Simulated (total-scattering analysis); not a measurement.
# Simulated diffraction from a liquid mixture of thiophene and H₂O

840 atoms of a liquid mixture of thiophene and H₂O at 380 K were simulated by classical molecular dynamics, MMFF94 bonds, angles, torsions, charges and radii (Halgren, J. Comput. Chem. 17, 490 (1996)) in harmonic and 12-6 forms; SPC/E water (Berendsen, Grigera and Straatsma, J. Phys. Chem. 91, 6269 (1987)). The density is 1.02 g/cm³, the mean pressure 0.2 GPa at fixed volume. All curves are averages over 8.4 ps.

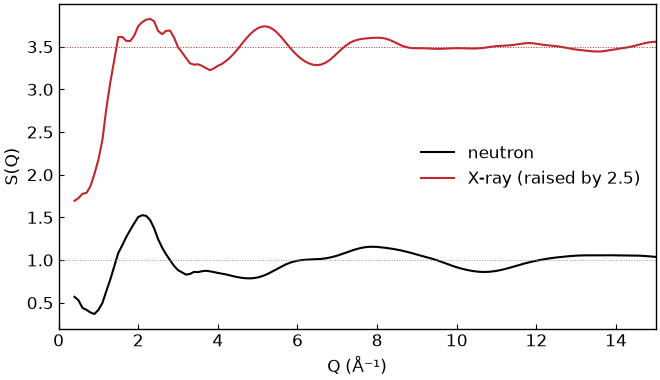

The X-ray curve is highest at Q = 2.29 Å⁻¹ (S ≈ 1.3), the neutron curve at 2.11 Å⁻¹ (S ≈ 1.5). The two differ because they weigh the pairs of atoms differently: O–O counts for 28 % with X-rays (at Q = 0, by the numbers of electrons) and 5 % with neutrons, H–H for 3 % and 41 %. For neutrons all hydrogen is taken as deuterium. The first clear peak of the X-ray curve, at 2.29 Å⁻¹, stands for a repeat length of 2π/Q = 2.74 Å. S(Q) may fall below zero in this (Faber–Ziman) form, because a smooth part from the difference between the atoms, ⟨f²⟩ − ⟨f⟩², is taken off first.

Run time: 2.1 min on 1 thread of Arm Neoverse V2, shared host (LAMMPS, dynamics of 48300 steps in all, H64C12S3O26, 840 atoms).

[The MMFF94 radii named for the starting cell were scaled by 0.96; in molecules described by MMFF94, hydrogen bound to N, O or S took a small fixed 12-6 site in their place.]
